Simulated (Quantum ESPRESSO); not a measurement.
## NaFeO2: magnetism against biaxial strain

How does biaxial strain change the magnetic state of NaFeO2?

Method: PBE with U = 4.5 eV on Fe d (ortho-atomic projectors); plane waves with GBRV 1.5 PBE potentials, no spin-orbit coupling, in Quantum ESPRESSO 7.5.

## (1) The starting structure

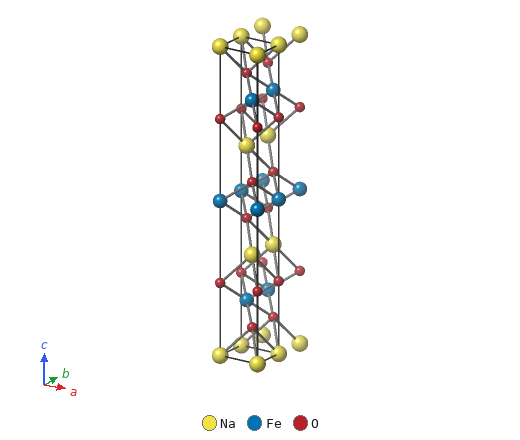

The cell as given, slightly off an axis (sodium yellow, iron blue, oxygen red). 1×2×1 cells are drawn. This picture shows the conventional cell, with its axes. Bonds to atoms that aren't drawn are left out. Some periodic images of atoms are drawn too.

Coordinates:

```cif
data_structure
_symmetry_space_group_name_H-M 'R-3m:H'
_symmetry_Int_Tables_number 166
_cell_length_a 3.0180
_cell_length_b 3.0180
_cell_length_c 16.0112
_cell_angle_alpha 90.000
_cell_angle_beta 90.000
_cell_angle_gamma 120.000
_cell_volume 126.30
loop_
_atom_site_label
_atom_site_type_symbol
_atom_site_symmetry_multiplicity
_atom_site_Wyckoff_symbol
_atom_site_fract_x
_atom_site_fract_y
_atom_site_fract_z
_atom_site_occupancy
Na1 Na 3 a 0.00000 0.00000 0.00000 1
Fe1 Fe 3 b 0.33333 0.66667 0.16667 1
O1 O 6 c 0.66667 0.33333 0.09847 1
```

The cell comes from Materials Project 2023-11-01, a database of computed structures, and need not be the stable phase.

## (2) Biaxial 0.96, ferro +

Lengths in the Cartesian xy plane scale by the factor; z is kept. Atoms keep their fractional places. Seeded atoms are those given a starting moment.

Input file pw.in:

```
&CONTROL
  calculation = 'scf'
  prefix = 'pwscf'
  outdir = './tmp'
  pseudo_dir = './pseudo'
  disk_io = 'nowf'
  tprnfor = .true.
  tstress = .true.
/
&SYSTEM
  ibrav = 0
  celldm(1) = 8
  nat = 4
  ntyp = 3
  ecutwfc = 40
  ecutrho = 280
  nbnd = 29
  occupations = 'smearing'
  smearing = 'fd'
  degauss = 0.00367493
  nspin = 2
  starting_magnetization(1) = 0
  starting_magnetization(2) = 0.25
  starting_magnetization(3) = 0
/
&ELECTRONS
  conv_thr = 8d-09
  electron_maxstep = 150
  mixing_beta = 0.3
/
ATOMIC_SPECIES
Na     22.9898 na_pbe_v1.5.uspp.F.UPF
Fe     55.8450 fe_pbe_v1.5.uspp.F.UPF
O      15.9990 o_pbe_v1.2.uspp.F.UPF
CELL_PARAMETERS alat
   0.3421922857250    0.1975648082692    1.2606964659090
  -0.3421922857250    0.1975648082692    1.2606964659090
   0.0000000000000   -0.3951296165361    1.2606964659090
ATOMIC_POSITIONS crystal
Na      0.0000000000    0.0000000000    0.0000000000
Fe      0.5000000000    0.5000000000    0.5000000000
O       0.7651388400    0.7651388400    0.7651388400
O       0.2348611600    0.2348611600    0.2348611600
K_POINTS automatic
8 8 8 0 0 0
HUBBARD {ortho-atomic}
U Fe-3d 4.5000
```

Started as:

```
$ OMP_NUM_THREADS=1 mpirun -n 4 pw.x -nk 4 -in pw.in > pw.out
```

The program printed:

```text
Program PWSCF v.7.5 starts

     Message from routine setup:
     using ibrav=0 with symmetry is DISCOURAGED, use correct ibrav instead

     K-points division:     npool     =       4
     Subspace diagonalization in iterative solution of the eigenvalue problem:

     bravais-lattice index     =            0
     lattice parameter (alat)  =       8.0000  a.u.
     unit-cell volume          =     261.8253 (a.u.)^3
     number of atoms/cell      =            4
     number of atomic types    =            3
     number of electrons       =        37.00
     number of Kohn-Sham states=           29
     kinetic-energy cutoff     =      40.0000  Ry
     charge density cutoff     =     280.0000  Ry
     scf convergence threshold =      8.0E-09
     mixing beta               =       0.3000
     number of iterations used =            8  plain     mixing
     Exchange-correlation= SLA  PW   PBE  PBE
                           (   1   4   3   4   0   0   0)
     Hubbard projectors: ortho-atomic
     Hubbard parameters of DFT+U (Dudarev formulation) in eV:
     U(Fe-3d) =  4.5000

     Internal variables: lda_plus_u =T, lda_plus_u_kind = 0

     Internal variables: orbital_resolved =F, hub_pot_fix =F, apply_U = F

     celldm(1)=   8.000000  celldm(2)=   0.000000  celldm(3)=   0.000000
     celldm(4)=   0.000000  celldm(5)=   0.000000  celldm(6)=   0.000000

     crystal axes: (cart. coord. in units of alat)
               a(1) = (   0.342192   0.197565   1.260696 )
               a(2) = (  -0.342192   0.197565   1.260696 )
               a(3) = (   0.000000  -0.395130   1.260696 )

     reciprocal axes: (cart. coord. in units 2 pi/alat)
               b(1) = (  1.461167  0.843605  0.264404 )
               b(2) = ( -1.461167  0.843605  0.264404 )
               b(3) = ( -0.000000 -1.687210  0.264404 )

     PseudoPot. # 1 for Na read from file:
     na_pbe_v1.5.uspp.F.UPF
     Pseudo is Ultrasoft, Zval =  9.0

     PseudoPot. # 2 for Fe read from file:
     fe_pbe_v1.5.uspp.F.UPF
     Pseudo is Ultrasoft + core correction, Zval = 16.0

     PseudoPot. # 3 for O  read from file:
     o_pbe_v1.2.uspp.F.UPF
     Pseudo is Ultrasoft + core correction, Zval =  6.0

     atomic species   valence    mass     pseudopotential
     Na                9.00    22.98980     Na( 1.00)
     Fe               16.00    55.84500     Fe( 1.00)
     O                 6.00    15.99900     O ( 1.00)

     Starting magnetic structure
     atomic species   magnetization
     Na              0.000
     Fe              0.250
     O               0.000

     12 Sym. Ops., with inversion, found

   Cartesian axes

     site n.     atom                  positions (alat units)
         1        Na     tau(   1) = (   0.0000000   0.0000000   0.0000000  )
         2        Fe     tau(   2) = (   0.0000000   0.0000000   1.8910447  )
         3        O      tau(   3) = (  -0.0000000   0.0000000   2.8938235  )
         4        O      tau(   4) = (  -0.0000000   0.0000000   0.8882659  )

     number of k points=    65  Fermi-Dirac smearing, width (Ry)=  0.0037
                       cart. coord. in units 2pi/alat
        k(    1) = (   0.0000000   0.0000000   0.0000000), wk =   0.0019531
        k(    2) = (  -0.0000000  -0.2109013   0.0330505), wk =   0.0117188
        k(    3) = (  -0.0000000  -0.4218025   0.0661010), wk =   0.0117188
        k(    4) = (  -0.0000000  -0.6327038   0.0991515), wk =   0.0117188
        k(    5) = (   0.0000000   0.8436050  -0.1322021), wk =   0.0058594
        [... 60 further k-points ...]

     Dense  grid:    20717 G-vectors     FFT dimensions: (  60,  60,  60)

     Smooth grid:     8891 G-vectors     FFT dimensions: (  45,  45,  45)

     Check: negative core charge=   -0.000030
     Generating pointlists ...
     new r_m :   0.2240 (alat units)  1.7918 (a.u.) for type    1
     new r_m :   0.1946 (alat units)  1.5571 (a.u.) for type    2
     new r_m :   0.1946 (alat units)  1.5571 (a.u.) for type    3

     Initial potential from superposition of free atoms

     starting charge      35.9937, renormalised to      37.0000

     STARTING HUBBARD OCCUPATIONS:

     =================== HUBBARD OCCUPATIONS ===================
     ------------------------ ATOM    2 ------------------------
     Tr[ns(  2)] (up, down, total) =   5.00000  0.00000  5.00000
     Atomic magnetic moment for atom   2 =   5.00000
     [... lines left out ...]
     Number of occupied Hubbard levels =    5.0000

     Atomic wfc used for Hubbard projectors are orthogonalized

     Starting wfcs are   26 randomized atomic wfcs +    3 random wfcs

     Self-consistent Calculation

     iteration #  1     ecut=    40.00 Ry     beta= 0.30
     Davidson diagonalization with overlap
     ethr =  1.00E-02,  avg # of iterations =  4.9

     =================== HUBBARD OCCUPATIONS ===================
     ------------------------ ATOM    2 ------------------------
     Tr[ns(  2)] (up, down, total) =   4.96296  0.37418  5.33713
     Atomic magnetic moment for atom   2 =   4.58878
     [... lines left out ...]
     Number of occupied Hubbard levels =    5.3371

     total energy              =    -410.11446873 Ry
     estimated scf accuracy    <       0.95263684 Ry

     total magnetization       =     5.00 Bohr mag/cell
     absolute magnetization    =     5.00 Bohr mag/cell

     iteration #  2     ecut=    40.00 Ry     beta= 0.30
     Davidson diagonalization with overlap
     ethr =  2.57E-03,  avg # of iterations =  1.7

     total energy              =    -410.24668294 Ry
     estimated scf accuracy    <       0.15191812 Ry

     total magnetization       =     5.00 Bohr mag/cell
     absolute magnetization    =     5.00 Bohr mag/cell

     [... further iterations left out ...]

     iteration # 11     ecut=    40.00 Ry     beta= 0.30
     Davidson diagonalization with overlap
     ethr =  4.34E-10,  avg # of iterations =  2.0

     total energy              =    -410.26831268 Ry
     estimated scf accuracy    <       0.00000006 Ry

     total magnetization       =     5.00 Bohr mag/cell
     absolute magnetization    =     5.00 Bohr mag/cell

     iteration # 12     ecut=    40.00 Ry     beta= 0.30
     Davidson diagonalization with overlap
     ethr =  1.61E-10,  avg # of iterations =  2.0

     Magnetic moment per site  (integrated on atomic sphere of radius R)
     atom   1 (R=0.224)  charge=  7.9915  magn=  0.0090
     atom   2 (R=0.195)  charge= 13.0276  magn=  3.9609
     atom   3 (R=0.195)  charge=  5.5613  magn=  0.3147
     atom   4 (R=0.195)  charge=  5.5613  magn=  0.3147

     End of self-consistent calculation

     =================== HUBBARD OCCUPATIONS ===================
     ------------------------ ATOM    2 ------------------------
     Tr[ns(  2)] (up, down, total) =   4.98280  0.73870  5.72149
     Atomic magnetic moment for atom   2 =   4.24410
     [... lines left out ...]
     Number of occupied Hubbard levels =    5.7215

     Number of k-points >= 100: set verbosity='high' to print the bands.

     the Fermi energy is    11.0021 ev

!    total energy              =    -410.26831275 Ry
     estimated scf accuracy    <          1.1E-09 Ry
     smearing contrib. (-TS)   =      -0.00000000 Ry
     internal energy E=F+TS    =    -410.26831275 Ry

     The total energy is F=E-TS. E is the sum of the following terms:
     one-electron contribution =    -234.05807559 Ry
     hartree contribution      =     135.36333296 Ry
     xc contribution           =     -58.60465346 Ry
     ewald contribution        =    -253.06858910 Ry
     Hubbard energy            =       0.09967244 Ry

     total magnetization       =     5.00 Bohr mag/cell
     absolute magnetization    =     5.00 Bohr mag/cell

     convergence has been achieved in  12 iterations

     Forces acting on atoms (cartesian axes, Ry/au):

     atom    1 type  1   force =    -0.00000000    0.00000000    0.00000000
     atom    2 type  2   force =     0.00000000    0.00000000   -0.00000000
     atom    3 type  3   force =    -0.00000000    0.00000000   -0.03255280
     atom    4 type  3   force =    -0.00000000   -0.00000000    0.03255280

     Total force =     0.046037     Total SCF correction =     0.000036

     Computing stress (Cartesian axis) and pressure

          total   stress  (Ry/bohr**3)                   (kbar)     P=      250.29
   0.00195897   0.00000000  -0.00000000          288.17        0.00       -0.00
   0.00000000   0.00195897  -0.00000000            0.00      288.17       -0.00
  -0.00000000  -0.00000000   0.00118644           -0.00       -0.00      174.53

=------------------------------------------------------------------------------=
   JOB DONE.
=------------------------------------------------------------------------------=
```

Elapsed: 83 s, on 4 MPI ranks of Intel Xeon at 2.70GHz, shared host; peak memory 0.47 GiB.

Spin moment in the atom's sphere by atom:

```csv
atom,spin moment in the atom's sphere (μB)
Na1,0.01
Fe2,3.96
O3,0.31
O4,0.31
```

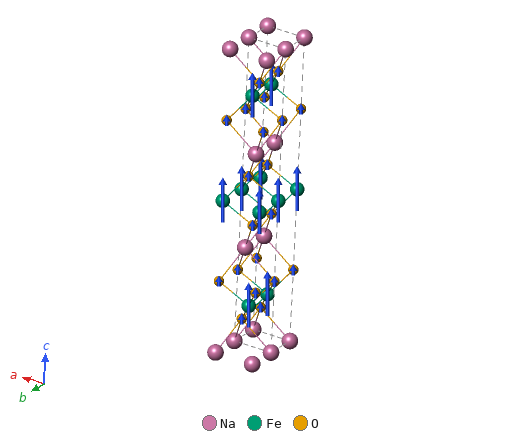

Spin moment in the atom's sphere as arrows, the longest 3.96 μB. Up and down stand for the sign. Arrows give size and sign along the axis of quantisation, drawn up and down the page. Each arrow also spans its atom, so small moments look longer than they are. Bonds to atoms that aren't drawn are left out. 1×2×1 conventional cells are drawn. Some periodic images of atoms are drawn too.

Read from the output:

```yaml
smearing_term_ts: 2.38e-8 eV
pressure: 25.03 GPa
magnetization: 5 μB
absolute_magnetization: 5.003 μB
final_state: ferromagnetic
```

## (3) Biaxial 0.96, antiferro q=(1/2,1/2,1/2) +-

The wavevector q is in fractions of the reciprocal vectors of the crystal's primitive cell, as the cells of these inputs are built from it; moments change sign between cells as cos(2π q·R).

Input file pw.in:

```
&CONTROL
  calculation = 'scf'
  prefix = 'pwscf'
  outdir = './tmp'
  pseudo_dir = './pseudo'
  disk_io = 'nowf'
  tprnfor = .true.
  tstress = .true.
/
&SYSTEM
  ibrav = 0
  celldm(1) = 8
  nat = 8
  ntyp = 4
  ecutwfc = 40
  ecutrho = 280
  nbnd = 49
  occupations = 'smearing'
  smearing = 'fd'
  degauss = 0.00367493
  nspin = 2
  starting_magnetization(1) = 0
  starting_magnetization(2) = 0.25
  starting_magnetization(3) = -0.25
  starting_magnetization(4) = 0
/
&ELECTRONS
  conv_thr = 1.6d-08
  electron_maxstep = 150
  mixing_beta = 0.3
/
ATOMIC_SPECIES
Na     22.9898 na_pbe_v1.5.uspp.F.UPF
Fe1    55.8450 fe_pbe_v1.5.uspp.F.UPF
Fe2    55.8450 fe_pbe_v1.5.uspp.F.UPF
O      15.9990 o_pbe_v1.2.uspp.F.UPF
CELL_PARAMETERS alat
   0.6843845714477    0.3951296165361    2.5213929318180
   0.0000000000000    0.3951296165361    2.5213929318180
   0.3421922857250   -0.1975648082692    2.5213929318180
ATOMIC_POSITIONS crystal
Na      0.0000000000    0.0000000000    0.0000000000
Na      0.5000000000    0.0000000000    0.0000000000
Fe1     0.7500000000    0.5000000000    0.5000000000
Fe2     0.2500000000    0.5000000000    0.5000000000
O       0.6174305800    0.7651388400    0.7651388400
O       0.1174305800    0.7651388400    0.7651388400
O       0.8825694200    0.2348611600    0.2348611600
O       0.3825694200    0.2348611600    0.2348611600
K_POINTS automatic
4 8 8 0 0 0
HUBBARD {ortho-atomic}
U Fe1-3d 4.5000
U Fe2-3d 4.5000
```

The program printed:

```text
     [... lines left out ...]
Program PWSCF v.7.5 starts
     [... lines left out ...]
     number of atoms/cell      =            8
     [... lines left out ...]
     number of electrons       =        74.00
     number of Kohn-Sham states=           49
     kinetic-energy cutoff     =      40.0000  Ry
     charge density cutoff     =     280.0000  Ry
     scf convergence threshold =      1.6E-08
     [... lines left out ...]
     12 Sym. Ops., with inversion, found ( 6 have fractional translation)
     [... lines left out ...]
     number of k points=    35  Fermi-Dirac smearing, width (Ry)=  0.0037
     [... lines left out ...]
     iteration # 12     ecut=    40.00 Ry     beta= 0.30
     [... lines left out ...]
     Magnetic moment per site  (integrated on atomic sphere of radius R)
     atom   1 (R=0.224)  charge=  7.9916  magn=  0.0000
     atom   2 (R=0.224)  charge=  7.9916  magn=  0.0000
     atom   3 (R=0.195)  charge= 13.0277  magn=  3.9600
     atom   4 (R=0.195)  charge= 13.0277  magn= -3.9600
     atom   5 (R=0.195)  charge=  5.5611  magn= -0.3120
     atom   6 (R=0.195)  charge=  5.5611  magn=  0.3120
     atom   7 (R=0.195)  charge=  5.5611  magn= -0.3120
     atom   8 (R=0.195)  charge=  5.5611  magn=  0.3120
     [... lines left out ...]
     Tr[ns(  3)] (up, down, total) =   4.98259  0.73940  5.72199
     [... lines left out ...]
     Tr[ns(  4)] (up, down, total) =   0.73939  4.98258  5.72198
     [... lines left out ...]
     the Fermi energy is    11.0104 ev
!    total energy              =    -820.53695759 Ry
     estimated scf accuracy    <          7.9E-09 Ry
     smearing contrib. (-TS)   =      -0.00000000 Ry
     [... lines left out ...]
     total magnetization       =    -0.00 Bohr mag/cell
     absolute magnetization    =     9.98 Bohr mag/cell
     convergence has been achieved in  12 iterations
     [... lines left out ...]
     Total force =     0.065255     Total SCF correction =     0.000032
     [... lines left out ...]
          total   stress  (Ry/bohr**3)                   (kbar)     P=      250.63
     [... lines left out ...]
```

Run time: 11 min. Hardware: 4 MPI ranks; peak memory 2.5 GiB.

Spin moment in the atom's sphere by atom:

```
atom  spin moment in the atom's sphere (μB)
 Na1                                   0.00
 Na2                                   0.00
 Fe3                                   3.96
 Fe4                                  -3.96
  O5                                  -0.31
  O6                                   0.31
  O7                                  -0.31
  O8                                   0.31
```

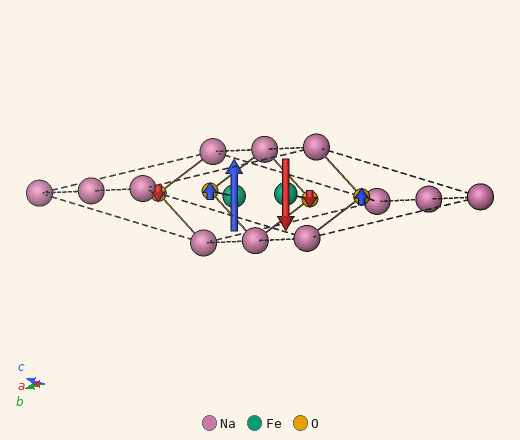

Spin moment in the atom's sphere as arrows, the longest 3.96 μB. Up and down stand for the sign. Arrows give size and sign along the axis of quantisation, drawn up and down the page. Each arrow also spans its atom, so small moments look longer than they are. The two directions have two colours. Bonds to atoms that aren't drawn are left out. Some periodic images of atoms are drawn too.

Read from the output:

* smearing term TS: 3.79e-8 eV
* pressure: 25.06 GPa
* magnetization: 0 μB
* absolute magnetization: 9.978 μB
* final state: antiferromagnetic

## (4) Biaxial 0.96, no spin polarisation

Input file pw.in:

```
&CONTROL
  calculation = 'scf'
  prefix = 'pwscf'
  outdir = './tmp'
  pseudo_dir = './pseudo'
  disk_io = 'nowf'
  tprnfor = .true.
  tstress = .true.
/
&SYSTEM
  ibrav = 0
  celldm(1) = 8
  nat = 4
  ntyp = 3
  ecutwfc = 40
  ecutrho = 280
  nbnd = 27
  occupations = 'smearing'
  smearing = 'fd'
  degauss = 0.00367493
/
&ELECTRONS
  conv_thr = 8d-09
  electron_maxstep = 150
  mixing_beta = 0.3
/
ATOMIC_SPECIES
Na     22.9898 na_pbe_v1.5.uspp.F.UPF
Fe     55.8450 fe_pbe_v1.5.uspp.F.UPF
O      15.9990 o_pbe_v1.2.uspp.F.UPF
CELL_PARAMETERS alat
   0.3421922857250    0.1975648082692    1.2606964659090
  -0.3421922857250    0.1975648082692    1.2606964659090
   0.0000000000000   -0.3951296165361    1.2606964659090
ATOMIC_POSITIONS crystal
Na      0.0000000000    0.0000000000    0.0000000000
Fe      0.5000000000    0.5000000000    0.5000000000
O       0.7651388400    0.7651388400    0.7651388400
O       0.2348611600    0.2348611600    0.2348611600
K_POINTS automatic
8 8 8 0 0 0
HUBBARD {ortho-atomic}
U Fe-3d 4.5000
```

The program printed:

```text
     [... lines left out ...]
Program PWSCF v.7.5 starts
     [... lines left out ...]
     number of atoms/cell      =            4
     [... lines left out ...]
     number of electrons       =        37.00
     number of Kohn-Sham states=           27
     kinetic-energy cutoff     =      40.0000  Ry
     charge density cutoff     =     280.0000  Ry
     scf convergence threshold =      8.0E-09
     [... lines left out ...]
     12 Sym. Ops., with inversion, found
     [... lines left out ...]
     number of k points=    65  Fermi-Dirac smearing, width (Ry)=  0.0037
     [... lines left out ...]
     iteration # 13     ecut=    40.00 Ry     beta= 0.30
     [... lines left out ...]
     Tr[ns(  2)] =   6.20193
     [... lines left out ...]
     the Fermi energy is     9.5557 ev
!    total energy              =    -410.12362510 Ry
     estimated scf accuracy    <          5.6E-10 Ry
     smearing contrib. (-TS)   =      -0.00198987 Ry
     [... lines left out ...]
     convergence has been achieved in  13 iterations
     [... lines left out ...]
     Total force =     0.079669     Total SCF correction =     0.000080
     [... lines left out ...]
          total   stress  (Ry/bohr**3)                   (kbar)     P=       -6.08
     [... lines left out ...]
```

Elapsed: 58 s, on 4 MPI ranks; peak memory 0.39 GiB.

Read from the output:

```
smearing term TS : 0.02707 eV
pressure         : -0.6081 GPa
final state      : non-magnetic (no spin polarisation)
```

[end of part 1 of 2]

[Logs and program files are shortened in this print: banners, set-up blocks, solver, clock and traceback lines can be left out without a mark of their own.]

[Logs are printed without paths, hosts, clocks, repeated set-up lines and the standing remarks that a program may print on its own settings, such as how far it seeks lower states.]

[Hosts, paths, dates, database ids (printed as entryN), source tags and the programs' standing remarks are cut or masked in the printed files.]

[Where a cell is said to come from a database of computed structures, the database is the Materials Project.]
